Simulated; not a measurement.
# Simulated XPS, UPS and emission spectra of CdH9C3NCl3, part 2 of 4

Aim: the valence spectrum of CdH9C3NCl3 from He I to hard X-rays, and which orbitals make each feature. Spin–orbit coupling is left out of the bands unless a step names it.

DFT, PBEsol, plane-wave PAW, default files, scalar-relativistic (the session's first sound run).

So far: The structure; The base run.

### 2. The base run (continued)

The intensity has structure finer than the step of the table below, so its rows give means over 2 eV, whole bins alone (the curve runs from -20.5 to 1.43 eV). Peaks (eV: height): Cl K-beta -0.5: 99.5; Cl K-beta, E along x -0.5: 111; Cl K-beta, E along y -0.5: 111; Cl K-beta, E along z -1.5: 78.0, -0.4: 77.4; Cl L2,3 -12.7: 99.2.

Shapes are the site's partial DOS without matrix elements, which overweights lines from ligand s bands. The intensity by emission energy less the core level's binding energy, zero at the Fermi level; means over each step; 7 of 13 lines; values in % of the unpolarised maximum:

```
emission energy less the core level's binding energy (eV)  Cl K-beta  Cl K-beta, E along x  Cl K-beta, E along y  Cl K-beta, E along z  Cl L2,3    N K  N K, E along x
                                                      -18     0.0841                0.0843                0.0843                0.0835    0.281  0.207           0.289
                                                      -16      0.111                 0.111                 0.111                 0.109    0.781  0.546           0.786
                                                      -14      0.175                 0.186                 0.186                 0.152     12.0   9.47            14.1
                                                      -12      0.255                 0.272                 0.272                 0.221     34.3   15.2            22.7
                                                      -10      0.340                 0.340                 0.340                 0.340     1.21   1.06            1.33
                                                       -8      0.737                 0.729                 0.729                 0.754    0.395   10.3            11.2
                                                       -6       2.59                  2.51                  2.51                  2.74    0.784   27.5            22.9
                                                       -4       6.68                  6.82                  6.82                  6.40    0.508   10.5            15.1
                                                       -2       37.0                  33.0                  33.0                  44.9    0.411   1.01           0.653
                                                        0       52.6                  57.1                  57.1                  43.5   0.0754   16.5           0.450
```

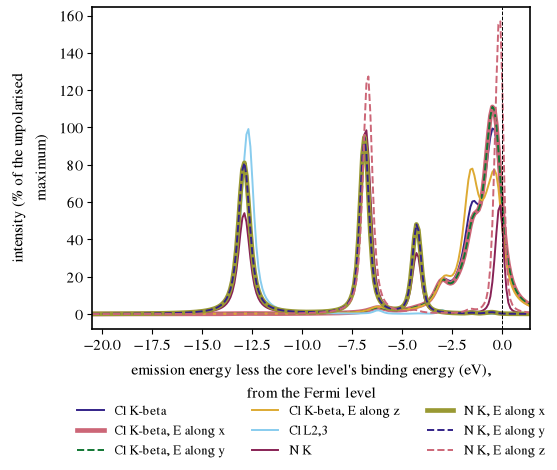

Intensity, plotted against emission energy less the core level's binding energy.

Shapes are the site's partial DOS without matrix elements, which overweights lines from ligand s bands. Emission peaks, by row:

```
                line  energy (eV)  height (%)
           Cl K-beta         -2.9       19.16
           Cl K-beta         -1.4       60.85
           Cl K-beta        -0.45         100
Cl K-beta, E along x        -2.95       18.62
Cl K-beta, E along x        -0.45       111.5
Cl K-beta, E along y        -2.95       18.62
Cl K-beta, E along y        -0.45       111.5
Cl K-beta, E along z         -6.2       3.987
Cl K-beta, E along z         -2.8       20.84
Cl K-beta, E along z         -1.5       78.44
Cl K-beta, E along z         -0.4       77.52
             Cl L2,3        -12.7         100
                 N K        -12.9        54.4
                 N K         -6.8         100
                 N K        -4.25       33.13
                 N K         -0.1       59.38
      N K, E along x        -12.9       81.53
      N K, E along x        -6.85       94.95
      N K, E along x        -4.25       48.64
      N K, E along y        -12.9       81.53
      N K, E along y        -6.85       94.95
      N K, E along y        -4.25       48.64
      N K, E along z         -6.7       129.7
      N K, E along z         -0.1       161.5
                 C K        -9.35        9.73
                 C K         -6.8       60.26
                 C K         -4.3         100
      C K, E along x          -19       7.199
      C K, E along x        -9.35       14.34
      C K, E along x        -6.85       63.96
      C K, E along x        -4.25        90.9
      C K, E along y          -19       7.199
      C K, E along y        -9.35       14.34
      C K, E along y        -6.85       63.96
      C K, E along y        -4.25        90.9
      C K, E along z         -6.7       64.41
      C K, E along z        -4.45       136.3
      C K, E along z         -0.1       7.958
```

Recipe: projected DOS times atomic cross section and asymmetry factor (unpolarised light, 60° from the beam), occupied states only, Fermi edge at 20 K, a Lorentzian width of 0.05 eV growing by 0.03 eV per eV of binding energy, and a resolution of 0.6 eV. Curves are cut 10 eV under the photon energy, above any shell that the free atom's threshold puts out of reach, or at the lower edge of the window: 11.2 eV at 21.2 eV, 20.5 eV at 150 eV, 20.5 eV at 1486.7 eV and 20.5 eV at 8047.8 eV. A star in tables and legends marks shells that hold the states left over by the projection (0.9 % of the filled ones), a stand-in for orbitals that the files don't project on. Matrix elements of the solid and inelastic losses aren't modelled, nor non-dipole terms, which matter above 3 keV.

Share of each shell in the spectrum's area (%), by photon energy:

```
shell  21.2 eV  150 eV  1486.7 eV  8047.8 eV
 C 2s      0.5     8.4        2.4        2.3
 C 2p     25.3     7.2        0.2        0.0
Cd 5s      0.0     0.3        0.6        3.6
Cd 4d      8.6    10.3       61.1       38.1
Cl 3s      0.0    14.9       18.2       45.4
Cl 3p     46.6    47.2       15.3        8.1
 H 1s     11.0     1.2        0.1        0.0
 N 2s      0.0     4.4        1.7        1.8
 N 2p      7.9     6.1        0.2        0.0
```

At the Fermi level the DOS is 14.22 states/eV a cell, and on the broadened curves N 2p holds 55 % of the total there.

### 3. With RPBE

This step: DFT, RPBE, plane-wave PAW, default files, scalar-relativistic.

The run is repeated with RPBE on the same cell, to see how much the levels hang on the functional.

File input.yaml:

```yaml
crystal:
  lattice:
    - [9.2971199558, 0.0, 0.0]
    - [-4.6485599779, 8.0515420638, 0.0]
    - [0.0, 0.0, 6.826669]
  atoms:
    - { symbol: Cd, position: [0.0, 0.0, 0.5] }
    - { symbol: Cd, position: [0.0, 0.0, 0.0] }
    - { symbol: Cl, position: [0.256587, 0.151859, 0.25] }
    - { symbol: Cl, position: [0.848141, 0.104728, 0.25] }
    - { symbol: Cl, position: [0.895272, 0.743413, 0.25] }
    - { symbol: Cl, position: [0.743413, 0.848141, 0.75] }
    - { symbol: Cl, position: [0.151859, 0.895272, 0.75] }
    - { symbol: Cl, position: [0.104728, 0.256587, 0.75] }
    - { symbol: "N", position: [0.3333333333, 0.6666666667, 0.25] }
    - { symbol: "N", position: [0.6666666667, 0.3333333333, 0.75] }
    - { symbol: C, position: [0.459117, 0.620073, 0.25] }
    - { symbol: C, position: [0.379927, 0.839044, 0.25] }
    - { symbol: C, position: [0.160956, 0.540883, 0.25] }
    - { symbol: C, position: [0.540883, 0.379927, 0.75] }
    - { symbol: C, position: [0.620073, 0.160956, 0.75] }
    - { symbol: C, position: [0.839044, 0.459117, 0.75] }
    - { symbol: H, position: [0.559899, 0.459484, 0.621727] }
    - { symbol: H, position: [0.540516, 0.100415, 0.621727] }
    - { symbol: H, position: [0.899585, 0.440101, 0.621727] }
    - { symbol: H, position: [0.440101, 0.540516, 0.121727] }
    - { symbol: H, position: [0.459484, 0.899585, 0.121727] }
    - { symbol: H, position: [0.100415, 0.559899, 0.121727] }
    - { symbol: H, position: [0.440101, 0.540516, 0.378273] }
    - { symbol: H, position: [0.459484, 0.899585, 0.378273] }
    - { symbol: H, position: [0.100415, 0.559899, 0.378273] }
    - { symbol: H, position: [0.559899, 0.459484, 0.878273] }
    - { symbol: H, position: [0.540516, 0.100415, 0.878273] }
    - { symbol: H, position: [0.899585, 0.440101, 0.878273] }
    - { symbol: H, position: [0.583693, 0.729312, 0.25] }
    - { symbol: H, position: [0.270688, 0.854381, 0.25] }
    - { symbol: H, position: [0.145619, 0.416307, 0.25] }
    - { symbol: H, position: [0.416307, 0.270688, 0.75] }
    - { symbol: H, position: [0.729312, 0.145619, 0.75] }
    - { symbol: H, position: [0.854381, 0.583693, 0.75] }
kpoints:
  mp_grid: { grid: [3, 3, 4] }
  band_path:
    path:
      - [[0.0, 0.0, 0.0], [0.5, 0.0, 0.0], [0.333333, 0.333333, 0.0], [0.0, 0.0, 0.0], [0.0, 0.0, 0.5], [0.5, 0.0, 0.5], [0.333333, 0.333333, 0.5], [0.0, 0.0, 0.5]]
      - [[0.5, 0.0, 0.5], [0.5, 0.0, 0.0]]
      - [[0.333333, 0.333333, 0.5], [0.333333, 0.333333, 0.0]]
    npoints: 6
scf:
  occupations: { method: fermi_dirac, width: 0.05 }
  n_extra_bands: 40
hamiltonian:
  xc: rpbe
  pseudopotentials: { kind: paw }
output:
  forces: true
  stress: true
  dos:
    projected:
      site_lists:
        Cd1: [0, 1]
        Cl3: [2, 3, 4, 5, 6, 7]
        N9: [8, 9]
        C11: [10, 11, 12, 13, 14, 15]
        H17: [16, 17, 18, 19, 20, 21, 22, 23, 24, 25, 26, 27]
        H29: [28, 29, 30, 31, 32, 33]
    de: 0.05
    e_range: [-30, 12]
    nscf_kmesh: { grid: [6, 6, 8] }
  fatbands: true
```

The run is started by

```bash
> dft run input.yaml --threads 4 --pin off --max-ram 8192MiB --backend cpu --events-out ev --progress --plain --runs-dir out
```

Numbers of over 12 decimals in the logs are rounded to 6 here.

Log:

```text
[...]
Crystal: 34 atoms, lattice volume = 511.018 Å³
Basis set: ecut = 420 eV, 10007 PW (Γ), exchange–correlation on 128×128×96 points (8 copies of the dense FFT grid, shifted against one another)
Bands: 107, of which v1, the nominal top of the filled ones, is band 67 counted from 1 (66 counted from 0)
Symmetry: 12 space group operations
[...]
k-points: 9 of 36
[...]
SCF iter   1: F=—  HF=-25608.553593 eV  |F-HF|=—  |Δ(HF+E_count)|=         —  Δρ=1.40e-2  dr2=1.42e0  ethr=1.77e-3  ⟨swp⟩=5.9  Hψ=4287  notcnv=0  defer=171
[...]
SCF iter  17: F=-25608.195593 eV  HF=-25608.195593 eV  |F-HF|=2.29e-9  |Δ(HF+E_count)|=   1.47e-7  Δρ=7.43e-7  dr2=3.47e-9  ethr=7.46e-11  ⟨swp⟩=13.3  Hψ=6121  notcnv=0
SCF 1 converged in 17 iterations: F = -25608.195593 eV  dr2 = 3.47e-9
[...]
NSCF: frozen V_eff on 57 k-points
[...]
SCF converged after 17 iterations
Free energy (F): -25608.195593 eV
[...]
Internal energy: -25608.075846 eV  (E = F + TS)
E sigma→0 (E₀):  -25608.135720 eV
Entropy (-TS):   -0.119748 eV (-3.522 meV/atom)
Fermi energy:    -0.018832 eV
[...]
--- Forces (eV/Å), atoms counted from 1 ---
  atom   1  Cd     0.00000000    -0.00000000     0.00000000
  atom   2  Cd    -0.00000000    -0.00000000     0.00000000
  atom   3  Cl     0.06637580     0.09673880     0.00000000
  atom   4  Cl    -0.11696616     0.00911373    -0.00000000
  atom   5  Cl     0.05059036    -0.10585253     0.00000000
  atom   6  Cl    -0.06637580    -0.09673880    -0.00000000
  atom   7  Cl     0.11696616    -0.00911373     0.00000000
  atom   8  Cl    -0.05059036     0.10585253    -0.00000000
  atom   9  N     -0.00000000    -0.00000000     0.00000000
  atom  10  N      0.00000000     0.00000000    -0.00000000
  atom  11  C     -0.10451808     0.11187438    -0.00000000
  atom  12  C     -0.04462702    -0.14645250     0.00000000
  atom  13  C      0.14914509     0.03457812    -0.00000000
  atom  14  C      0.10451808    -0.11187438     0.00000000
  atom  15  C      0.04462702     0.14645250    -0.00000000
  atom  16  C     -0.14914509    -0.03457812     0.00000000
  atom  17  H     -0.09706305     0.04653085    -0.06849540
  atom  18  H      0.00823463    -0.10732450    -0.06849540
  atom  19  H      0.08882843     0.06079364    -0.06849540
  atom  20  H      0.09706305    -0.04653085    -0.06849540
  atom  21  H     -0.00823463     0.10732450    -0.06849540
  atom  22  H     -0.08882843    -0.06079364    -0.06849540
  atom  23  H      0.09706305    -0.04653085     0.06849540
  atom  24  H     -0.00823463     0.10732450     0.06849540
  atom  25  H     -0.08882843    -0.06079364     0.06849540
  atom  26  H     -0.09706305     0.04653085     0.06849540
  atom  27  H      0.00823463    -0.10732450     0.06849540
  atom  28  H      0.08882843     0.06079364     0.06849540
  atom  29  H     -0.05049600    -0.10777181    -0.00000000
  atom  30  H      0.11858112     0.01015508     0.00000000
  atom  31  H     -0.06808512     0.09761673     0.00000000
  atom  32  H      0.05049600     0.10777181     0.00000000
  atom  33  H     -0.11858112    -0.01015508     0.00000000
  atom  34  H      0.06808512    -0.09761673    -0.00000000
  max |Σ_I F_I| component: 8.33e-17 eV/Å
--- Stress (GPa, compression-positive) ---
        1.123228      -0.000000       0.000000
        0.000000       1.123228      -0.000000
       -0.000000      -0.000000       1.022432
  P = ⅓ Tr σ = 1.0896 GPa (10.896 kbar)
--- Band table (eV; the first three rows and the last of 9) ---
  k-point 0: bands = [... 63 lower, -0.2312, -0.2045, -0.1617, -0.1617, 0.2313, 4.0569, 4.8056, 5.5332, ... 36 higher]
  k-point 1: bands = [... 63 lower, -0.2551, -0.2509, -0.2183, -0.2183, 0.1412, 4.3466, 4.7016, 5.9810, ... 36 higher]
  k-point 2: bands = [... 63 lower, -0.3240, -0.3240, -0.3240, -0.0524, -0.0524, 4.6605, 4.6605, 6.3438, ... 36 higher]
  k-point 8: bands = [... 63 lower, -0.3740, -0.3232, -0.3232, -0.0181, -0.0181, 4.7951, 4.7951, 6.5749, ... 36 higher]
```

The job ended after 77 s (4 threads of AMD EPYC 7B13 (Zen 3), shared host; peak memory 2.3 GiB).

This step gave:

```
free energy                                    : -25608.1956 eV
energy at zero smearing                        : -25608.1357 eV
smearing term TS                               : 0.1197 eV
Fermi energy                                   : -0.01883 eV
pressure                                       : 1.090 GPa
share of occupied states in no projected shell : 0.0098 of the occupied states in the window
DOS at the Fermi level                         : 15.05 states/eV/cell
```

Electronic bands along the path, in eV, zero at the Fermi level; # counts the bands kept:

```
    point    #44    #45    #46    #47    #48   #49   #50   #51
        Γ  -0.21  -0.19  -0.14  -0.14   0.25  4.08  4.82  5.55
        M  -0.20  -0.19  -0.15  -0.11   0.08  4.46  4.80  5.50
        K  -0.19  -0.18  -0.18  -0.01  -0.01  4.51  4.79  5.63
        Γ  -0.21  -0.19  -0.14  -0.14   0.25  4.08  4.82  5.55
        A  -0.30  -0.30  -0.30  -0.03  -0.03  4.68  4.68  6.36
        L  -0.35  -0.30  -0.30   0.00   0.00  4.80  4.80  6.55
        H  -0.35  -0.30  -0.30   0.00   0.00  4.81  4.81  6.59
        A  -0.30  -0.30  -0.30  -0.03  -0.03  4.68  4.68  6.36
jump to L  -0.35  -0.30  -0.30   0.00   0.00  4.80  4.80  6.55
        M  -0.20  -0.19  -0.15  -0.11   0.08  4.46  4.80  5.50
jump to H  -0.35  -0.30  -0.30   0.00   0.00  4.81  4.81  6.59
        K  -0.19  -0.18  -0.18  -0.01  -0.01  4.51  4.79  5.63
```

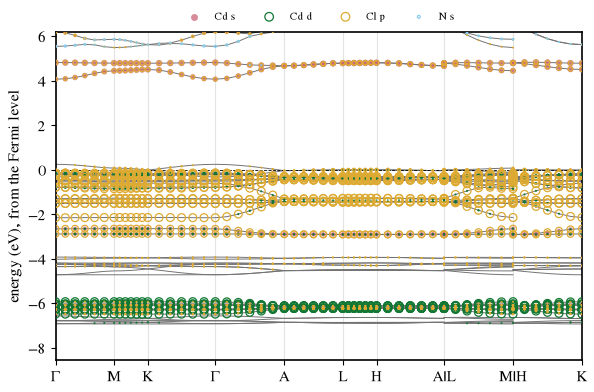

Electronic bands along the path; dots are coloured as in the legend, and their area grows with the weight.

Maxima picked by a test of local sharpness, so broad peaks and shoulders can be missing; peaks within 0.45 eV of a curve's cut are left out. Valence peaks, by row:

```
photon energy (eV)  binding energy (eV)  height (% of the maximum within 13 eV)  main shell  its share (%)
              21.2                 9.45                                   9.085        H 1s          46.86
              21.2                  6.8                                   45.33        C 2p          49.82
              21.2                  6.2                                   26.72       Cd 4d          70.45
              21.2                  4.3                                   59.35        C 2p          62.63
              21.2                 2.85                                   17.77       Cl 3p          92.35
              21.2                  1.4                                      55       Cl 3p          98.03
              21.2                  0.3                                     100       Cl 3p          92.08
               150                19.05                                   10.91        N 2s          68.43
               150                12.75                                   46.81       Cl 3s          72.79
               150                 9.45                                   9.434        C 2s          50.36
               150                  6.8                                   19.28        N 2p          39.59
               150                  6.2                                   26.86       Cd 4d          79.51
               150                 4.25                                   16.31        C 2p           64.4
               150                 2.85                                   19.29       Cl 3p          88.48
               150                  1.4                                   56.75       Cl 3p          98.86
               150                  0.3                                     100       Cl 3p           95.8
              1487                 12.7                                   26.19       Cl 3s             92
              1487                 6.15                                     100       Cd 4d             99
              1487                 2.85                                   5.509       Cl 3p          53.65
              1487                  1.4                                   10.46       Cl 3p          92.84
              1487                  0.3                                   20.08       Cl 3p           82.6
              5950                 12.7                                   77.99       Cl 3s          96.06
              5950                 6.15                                     100       Cd 4d          98.02
              5950                 2.85                                   11.96       Cd 5s          58.12
              5950                  1.4                                   8.989       Cl 3p          86.38
              5950                  0.3                                   16.86       Cl 3p          78.64
              9252                 12.7                                     100       Cl 3s          96.55
              9252                 6.15                                   81.07       Cd 4d          97.06
              9252                 2.85                                   16.52       Cd 5s          70.02
              9252                  1.4                                   7.748       Cl 3p          82.61
              9252                  0.3                                   13.95       Cl 3p          78.37
```

Spectra as before, but with a recipe of its own (widths, and in some runs the light), which changes peak heights and what is resolved: Gaussian 0.2 eV, Lorentzian 0.1 eV plus 0.03 times the binding energy, unpolarised light, analyser at 90°, Fermi edge at 77 K; some photon energies differ too.

The two runs compared:

```
                               quantity  this run  base run  difference
DOS at the Fermi level (states/eV/cell)    15.052    14.216       0.837
```

[end of part 2 of 4]

[Logs are printed without paths, hosts, clocks, repeated set-up lines and the standing remarks that a program may print on its own settings, such as how far it seeks lower states.]

[Hosts, paths, dates, database ids (printed as entryN), source tags and the programs' standing remarks are cut or masked in the printed files.]

[Maps of the electrostatic potential energy from the program leave out the sawtooth potential of an applied field or a dipole correction, so their vacuum need not be flat; work functions include it.]

[Peak lists hold at most the 14 tallest peaks of each spectrum; further lines can be left out.]
